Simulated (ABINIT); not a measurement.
# Elastic calculation, with input and output: MnO (part 1 of 4)

System: MnO (Fm-3m, 2 atoms in the cell).
Method: Kohn-Sham DFT of a periodic cell, PBEsol, PseudoDojo NC SR PBEsol v0.4.1 standard, spin-polarised (ABINIT 10.8.3).

The structure derives from a Materials Project entry.

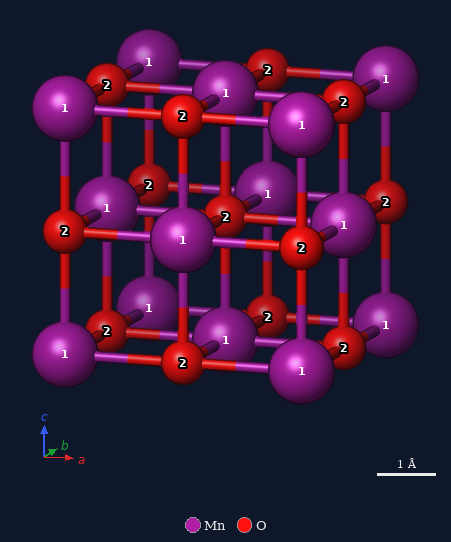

**Figure 1.** The structure as given in the input (ball-and-stick view of the cell 4 times as large as that of the calculation, set on its symmetry axes, seen slightly off an axis; atoms are numbered from 1 in the order of the input). An atom can appear more than once, as a periodic image. Near neighbours in the periodic cell (some may lie outside the picture): Mn has 6 O at 2.18 Å; O has 6 Mn at 2.18 Å.

### The input
```
# Datasets
ndtset 2

# Pseudopotentials
pp_dirpath "./"
pseudos "Mn.upf, O.upf"

# Structure
acell 3.0780536942 3.0780536942 3.0780536942 Angstrom
rprim
     0.0000000000     0.7071067812     0.7071067812
     0.7071067812     0.0000000000     0.7071067812
     0.7071067812     0.7071067812     0.0000000000
ntypat 2
znucl 25 8
natom 2
typat 1 2
chkprim 0
chksymtnons 0
tolsym 1.0e-6
xred
            0.0            0.0            0.0
            1/2            1/2            1/2

# Plane-wave basis
ecut 48.0
ecutsm 0.5

# k points
ngkpt 6 6 6
nshiftk 4
shiftk
     0.5000000000     0.5000000000     0.5000000000
     0.5000000000     0.0000000000     0.0000000000
     0.0000000000     0.5000000000     0.0000000000
     0.0000000000     0.0000000000     0.5000000000

# Exchange and correlation
ixc -116133

# Bands and occupations
nband 20
occopt 3
tsmear 0.05 eV

# Spin
nsppol 2
spinat
     0.0000000000     0.0000000000     4.0000000000
     0.0000000000     0.0000000000     0.0000000000

# SCF cycle
nstep 80

# Output
prteig 0
prtebands 0
prtwf 0
prtden 0
prtpot 0

# Dataset 1: ground state
kptopt1 1
tolvrs1 1.0e-15
prtwf1 1
tolwfr1 1.0e-14
nbdbuf1 4
nline1 6

# Dataset 2: response at q = 0 to atomic displacements, strain
rfphon2 1
rfstrs2 3
rfatpol2 1 2
rfdir2 1 1 1
getwfk2 1
kptopt2 2
nqpt2 1
qpt2 0.0 0.0 0.0
tolvrs2 1.0e-9
```

### File mrgddb.in
```
merged_DDB
MnO
2
runo_DS1_DDB
runo_DS2_DDB
```

### File anaddb.abi
```
ddb_filepath "merged_DDB"
output_file "anaddb.abo"
outdata_prefix "ana"
asr 1
chneut 0
dipdip 0
dieflag 0
enunit 0
elaflag 3
instrflag 1
eivec 1
nph1l 1
qph1l 0.0 0.0 0.0 1.0
```

Run on 4 threads of AMD EPYC (Zen 3), 32 GiB of memory available, shared host.

Command:
```bash
mpirun --bind-to none -np 4 abinit run.abi > log 2>&1
mrgddb < mrgddb.in > mrgddb.log 2>&1
anaddb anaddb.abi > anaddb.log 2>&1
```

### What the program printed
```
.Version 10.8.3 of ABINIT
 DATASET    1 : space group Fm -3 m (#225); Bravais cF (face-center cubic)
================================================================================
 Values of the parameters that define the memory need for DATASET  1.
     intxc =       0    ionmov =       0      iscf =       7    lmnmax =       6
     lnmax =       6     mgfft =      40  mpssoang =       3    mqgrid =    3001
     natom =       2  nloc_mem =       1    nspden =       2   nspinor =       1
    nsppol =       2      nsym =      48    n1xccc =    2501    ntypat =       2
    occopt =       3   xclevel =       2
       mpw =        2224          nfft =       64000          nkpt =          28
================================================================================
================================================================================

 DATASET    2 : space group Fm -3 m (#225); Bravais cF (face-center cubic)
================================================================================
 Values of the parameters that define the memory need for DATASET  2 (RF).
     intxc =       0      iscf =       7    lmnmax =       6     lnmax =       6
     mgfft =      40  mpssoang =       3    mqgrid =    3001     natom =       2
  nloc_mem =       1    nspden =       2   nspinor =       1    nsppol =       2
      nsym =      48    n1xccc =    2501    ntypat =       2    occopt =       3
   xclevel =       2
      nfft =       64000          nkpt =         432
================================================================================
================================================================================

--------------------------------------------------------------------------------
------------- Echo of variables that govern the present computation ------------
--------------------------------------------------------------------------------
 -outvars: echo values of preprocessed input variables --------
            acell      5.8166784829E+00  5.8166784829E+00  5.8166784829E+00 Bohr
              amu      5.49380500E+01  1.59994000E+01
          chkprim           0
      chksymtnons           0
             ecut      4.80000000E+01 Hartree
           ecutsm      5.00000000E-01 Hartree
           getwfk1          0
           getwfk2          1
              ixc     -116133
           jdtset        1    2
                       outvar_i_n : Printing only first  50 k-points.
           kptopt1          1
           kptopt2          2
         kptrlatt        6   -6    6     -6    6    6     -6   -6    6
          kptrlen      4.93561536E+01
            natom           2
            nband1         20
            nband2         20
           nbdbuf1          4
           nbdbuf2          2
           ndtset           2
            ngfft          40      40      40
             nkpt1         28
             nkpt2        432
            nline1          6
            nline2          4
             nqpt1          0
             nqpt2          1
           nspden           2
           nsppol           2
            nstep          80
             nsym          48
           ntypat           2
                       prtocc : prtvol=0, do not print more k-points.
                       1.000000  1.000000  1.000000  1.000000  1.000000  1.000000
                       1.000000  1.000000  1.000000  1.000000  1.000000  0.000000
                       0.000000  0.000000  0.000000  0.000000  0.000000  0.000000
                       0.000000  0.000000
                       1.000000  1.000000  1.000000  1.000000  1.000000  1.000000
                       1.000000  1.000000  1.000000  1.000000  1.000000  0.000000
                       0.000000  0.000000  0.000000  0.000000  0.000000  0.000000
                       0.000000  0.000000
                       1.000000  1.000000  1.000000  1.000000  1.000000  1.000000
                       1.000000  1.000000  1.000000  1.000000  1.000000  0.000000
                       0.000000  0.000000  0.000000  0.000000  0.000000  0.000000
                       0.000000  0.000000
                       1.000000  1.000000  1.000000  1.000000  1.000000  1.000000
                       1.000000  1.000000  1.000000  1.000000  1.000000  0.000000
                       0.000000  0.000000  0.000000  0.000000  0.000000  0.000000
                       0.000000  0.000000
                       1.000000  1.000000  1.000000  1.000000  1.000000  1.000000
                       1.000000  1.000000  1.000000  1.000000  1.000000  0.000000
                       0.000000  0.000000  0.000000  0.000000  0.000000  0.000000
                       0.000000  0.000000
                       1.000000  1.000000  1.000000  1.000000  1.000000  1.000000
                       1.000000  1.000000  1.000000  1.000000  1.000000  0.000000
                       0.000000  0.000000  0.000000  0.000000  0.000000  0.000000
                       0.000000  0.000000
                       1.000000  1.000000  1.000000  1.000000  1.000000  1.000000
                       1.000000  1.000000  1.000000  1.000000  1.000000  0.000000
                       0.000000  0.000000  0.000000  0.000000  0.000000  0.000000
                       0.000000  0.000000
                       1.000000  1.000000  1.000000  1.000000  1.000000  1.000000
                       1.000000  1.000000  1.000000  1.000000  1.000000  0.000000
                       0.000000  0.000000  0.000000  0.000000  0.000000  0.000000
                       0.000000  0.000000
                       1.000000  1.000000  1.000000  1.000000  1.000000  1.000000
                       1.000000  1.000000  1.000000  1.000000  1.000000  0.000000
                       0.000000  0.000000  0.000000  0.000000  0.000000  0.000000
                       0.000000  0.000000
                       1.000000  1.000000  1.000000  1.000000  1.000000  1.000000
                       1.000000  1.000000  1.000000  1.000000  1.000000  0.000000
                       0.000000  0.000000  0.000000  0.000000  0.000000  0.000000
                       0.000000  0.000000
                       1.000000  1.000000  1.000000  1.000000  1.000000  1.000000
                       1.000000  1.000000  1.000000  1.000000  1.000000  0.000000
                       0.000000  0.000000  0.000000  0.000000  0.000000  0.000000
                       0.000000  0.000000
                       1.000000  1.000000  1.000000  1.000000  1.000000  1.000000
                       1.000000  1.000000  1.000000  1.000000  1.000000  0.000000
                       0.000000  0.000000  0.000000  0.000000  0.000000  0.000000
                       0.000000  0.000000
                       1.000000  1.000000  1.000000  1.000000  1.000000  1.000000
                       1.000000  1.000000  1.000000  1.000000  1.000000  0.000000
                       0.000000  0.000000  0.000000  0.000000  0.000000  0.000000
                       0.000000  0.000000
                       1.000000  1.000000  1.000000  1.000000  1.000000  1.000000
                       1.000000  1.000000  1.000000  1.000000  1.000000  0.000000
                       0.000000  0.000000  0.000000  0.000000  0.000000  0.000000
                       0.000000  0.000000
                       1.000000  1.000000  1.000000  1.000000  1.000000  1.000000
                       1.000000  1.000000  1.000000  1.000000  1.000000  0.000000
                       0.000000  0.000000  0.000000  0.000000  0.000000  0.000000
                       0.000000  0.000000
                       1.000000  1.000000  1.000000  1.000000  1.000000  1.000000
                       1.000000  1.000000  1.000000  1.000000  1.000000  0.000000
                       0.000000  0.000000  0.000000  0.000000  0.000000  0.000000
                       0.000000  0.000000
                       1.000000  1.000000  1.000000  1.000000  1.000000  1.000000
                       1.000000  1.000000  1.000000  1.000000  1.000000  0.000000
                       0.000000  0.000000  0.000000  0.000000  0.000000  0.000000
                       0.000000  0.000000
                       1.000000  1.000000  1.000000  1.000000  1.000000  1.000000
                       1.000000  1.000000  1.000000  1.000000  1.000000  0.000000
                       0.000000  0.000000  0.000000  0.000000  0.000000  0.000000
                       0.000000  0.000000
                       1.000000  1.000000  1.000000  1.000000  1.000000  1.000000
                       1.000000  1.000000  1.000000  1.000000  1.000000  0.000000
                       0.000000  0.000000  0.000000  0.000000  0.000000  0.000000
                       0.000000  0.000000
                       1.000000  1.000000  1.000000  1.000000  1.000000  1.000000
                       1.000000  1.000000  1.000000  1.000000  1.000000  0.000000
                       0.000000  0.000000  0.000000  0.000000  0.000000  0.000000
                       0.000000  0.000000
                       1.000000  1.000000  1.000000  1.000000  1.000000  1.000000
                       1.000000  1.000000  1.000000  1.000000  1.000000  0.000000
                       0.000000  0.000000  0.000000  0.000000  0.000000  0.000000
                       0.000000  0.000000
                       1.000000  1.000000  1.000000  1.000000  1.000000  1.000000
                       1.000000  1.000000  1.000000  1.000000  1.000000  0.000000
                       0.000000  0.000000  0.000000  0.000000  0.000000  0.000000
                       0.000000  0.000000
                       1.000000  1.000000  1.000000  1.000000  1.000000  1.000000
                       1.000000  1.000000  1.000000  1.000000  1.000000  0.000000
                       0.000000  0.000000  0.000000  0.000000  0.000000  0.000000
                       0.000000  0.000000
                       1.000000  1.000000  1.000000  1.000000  1.000000  1.000000
                       1.000000  1.000000  1.000000  1.000000  1.000000  0.000000
                       0.000000  0.000000  0.000000  0.000000  0.000000  0.000000
                       0.000000  0.000000
                       1.000000  1.000000  1.000000  1.000000  1.000000  1.000000
                       1.000000  1.000000  1.000000  1.000000  1.000000  0.000000
                       0.000000  0.000000  0.000000  0.000000  0.000000  0.000000
                       0.000000  0.000000
                       1.000000  1.000000  1.000000  1.000000  1.000000  1.000000
                       1.000000  1.000000  1.000000  1.000000  1.000000  0.000000
                       0.000000  0.000000  0.000000  0.000000  0.000000  0.000000
                       0.000000  0.000000
                       1.000000  1.000000  1.000000  1.000000  1.000000  1.000000
                       1.000000  1.000000  1.000000  1.000000  1.000000  0.000000
                       0.000000  0.000000  0.000000  0.000000  0.000000  0.000000
                       0.000000  0.000000
                       1.000000  1.000000  1.000000  1.000000  1.000000  1.000000
                       1.000000  1.000000  1.000000  1.000000  1.000000  0.000000
                       0.000000  0.000000  0.000000  0.000000  0.000000  0.000000
                       0.000000  0.000000
                       1.000000  1.000000  1.000000  1.000000  1.000000  1.000000
                       1.000000  1.000000  1.000000  1.000000  1.000000  0.000000
                       0.000000  0.000000  0.000000  0.000000  0.000000  0.000000
                       0.000000  0.000000
                       1.000000  1.000000  1.000000  1.000000  1.000000  1.000000
                       1.000000  1.000000  1.000000  1.000000  1.000000  0.000000
                       0.000000  0.000000  0.000000  0.000000  0.000000  0.000000
                       0.000000  0.000000
                       1.000000  1.000000  1.000000  1.000000  1.000000  1.000000
                       1.000000  1.000000  1.000000  1.000000  1.000000  0.000000
                       0.000000  0.000000  0.000000  0.000000  0.000000  0.000000
                       0.000000  0.000000
                       1.000000  1.000000  1.000000  1.000000  1.000000  1.000000
                       1.000000  1.000000  1.000000  1.000000  1.000000  0.000000
                       0.000000  0.000000  0.000000  0.000000  0.000000  0.000000
                       0.000000  0.000000
                       1.000000  1.000000  1.000000  1.000000  1.000000  1.000000
                       1.000000  1.000000  1.000000  1.000000  1.000000  0.000000
                       0.000000  0.000000  0.000000  0.000000  0.000000  0.000000
                       0.000000  0.000000
                       1.000000  1.000000  1.000000  1.000000  1.000000  1.000000
                       1.000000  1.000000  1.000000  1.000000  1.000000  0.000000
                       0.000000  0.000000  0.000000  0.000000  0.000000  0.000000
                       0.000000  0.000000
                       1.000000  1.000000  1.000000  1.000000  1.000000  1.000000
                       1.000000  1.000000  1.000000  1.000000  1.000000  0.000000
                       0.000000  0.000000  0.000000  0.000000  0.000000  0.000000
                       0.000000  0.000000
                       1.000000  1.000000  1.000000  1.000000  1.000000  1.000000
                       1.000000  1.000000  1.000000  1.000000  1.000000  0.000000
                       0.000000  0.000000  0.000000  0.000000  0.000000  0.000000
                       0.000000  0.000000
                       1.000000  1.000000  1.000000  1.000000  1.000000  1.000000
                       1.000000  1.000000  1.000000  1.000000  1.000000  0.000000
                       0.000000  0.000000  0.000000  0.000000  0.000000  0.000000
                       0.000000  0.000000
```

Time and hardware: the PBEsol elastic-constant run behind this (2 atoms in its input) took 23 min of wall time on 4 MPI ranks of AMD EPYC 7R43 (Zen 3). The machine was shared with other jobs.
